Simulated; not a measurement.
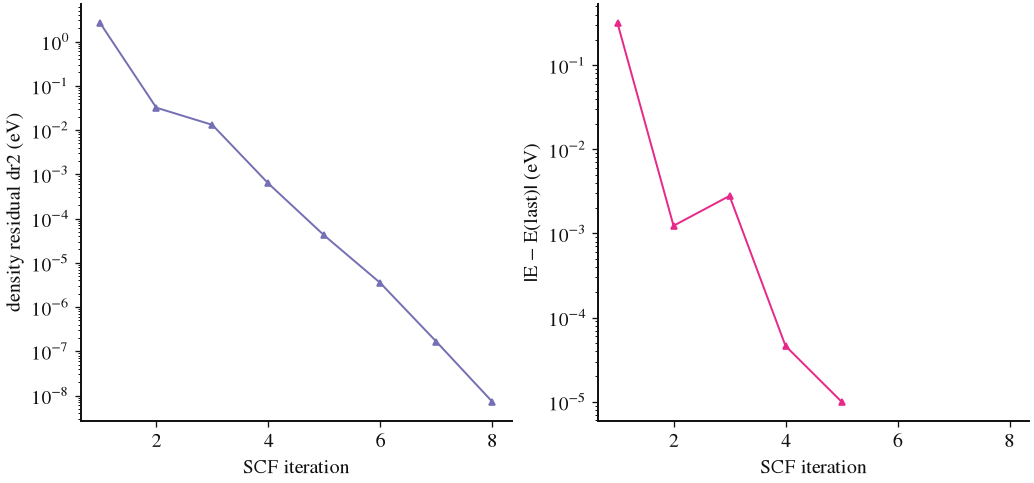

The plot shows the SCF iterations of a calculation: density residual dr2, distance of the Harris–Foulkes energy from its last value. Energy differences below 3 × 10⁻⁶ eV aren't drawn. The starting density is a sum of atomic densities corrected by a trained network.

ScSb₂P₃ (6 atoms in the cell), run with an electronic-structure code.

```
crystal:
  lattice:
    - [5.2092323089, 0.0, 0.0]
    - [-2.6046161544, 4.5113275137, 0.0]
    - [0.0, 0.0, 5.5233719605]
  atoms:
    - { symbol: Sc, position: [0.0, 0.0, 0.1782277434] }
    - { symbol: Sb, position: [0.6666666667, 0.3333333333, 0.50650253] }
    - { symbol: Sb, position: [0.3333333333, 0.6666666667, 0.50650253] }
    - { symbol: P, position: [0.0, 0.5, 0.9929207021] }
    - { symbol: P, position: [0.5, 0.0, 0.9929207021] }
    - { symbol: P, position: [0.5, 0.5, 0.9929207021] }
basis:
  ecutwfc: 420
kpoints:
  mp_grid: { grid: [12, 12, 8] }
hamiltonian:
  xc: pbe
scf:
  occupations: { method: methfessel_paxton, width: 5.0 }
  max_iter: 50
output:
  forces: true
  eigenvalues: true
  stress: true
```

Command:
```bash
dft run input.yaml --threads 1 --pin off --max-ram 2560MiB --backend cpu --events-out ev --progress --plain --runs-dir out
```

Question: How did this run end?

Answer: Converged, in 8 iterations. The residual falls at every step.

Question: Is anything amiss with this input?

Answer: The input holds a fault (a smearing of electronvolts). The SCF closed all the same, which doesn't make the results meaningful for the real system.

Timing: the run behind this (6 atoms in its input) needed 70 s of wall time on one thread of AMD EPYC 7R43 (Zen 3), with a peak memory of 1 GiB. The host was shared with other jobs. The program was a development build.
